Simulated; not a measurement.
# A sum rule for CdS

Greenockite (CdS) in the hexagonal space group P6₃mc; a = 4.150 Å and c = 6.737 Å. The response was computed with PBE, from independent transitions between the bands, on a mesh of 9 × 9 × 4 k-points, with Gaussian lines of 0.17 eV full width. The field points across the optic axis.

By the Kramers–Kronig relation, ε₂ at all energies fixes ε₁ at zero, which with the ions held still is ε∞.

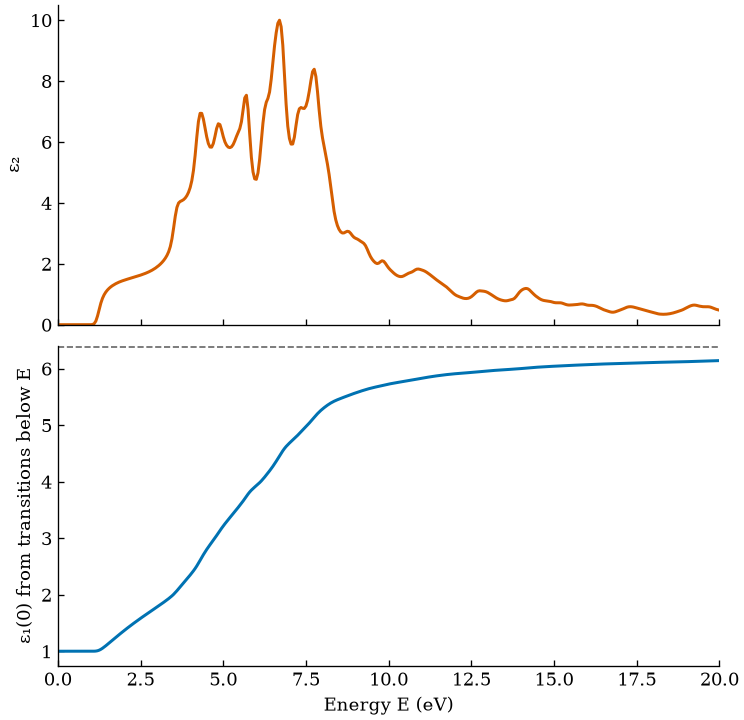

The lower curve adds up the transitions by ε₁(0) = 1 + (2/π) ∫ ε₂(E)/E dE, from zero to the energy on the axis. The dashed line marks where the run's own curve of ε₁ starts, 6.38. Half of what exceeds 1 is reached at 5.6 eV; transitions above 8 eV add 1.09. The integral ends at 6.14, so a small part comes from transitions beyond the plot. Weighted with E instead of 1/E, the same integral counts electrons: up to 20 eV it comes to 8.2 electrons for each CdS.

Local fields, left out here, as a rule lower ε∞. Excitons are missing, so measured absorption is stronger near its onset. PBE as a rule gives too small a gap, and with it too large a dielectric constant.

Cost of the run (SCF and optical response, PBE, CdS, 4 atoms, k-mesh 6×6×4, cutoff 420 eV, dense mesh 9×9×4): 2.1 min of wall time on 4 threads of Arm Neoverse N1, shared host.
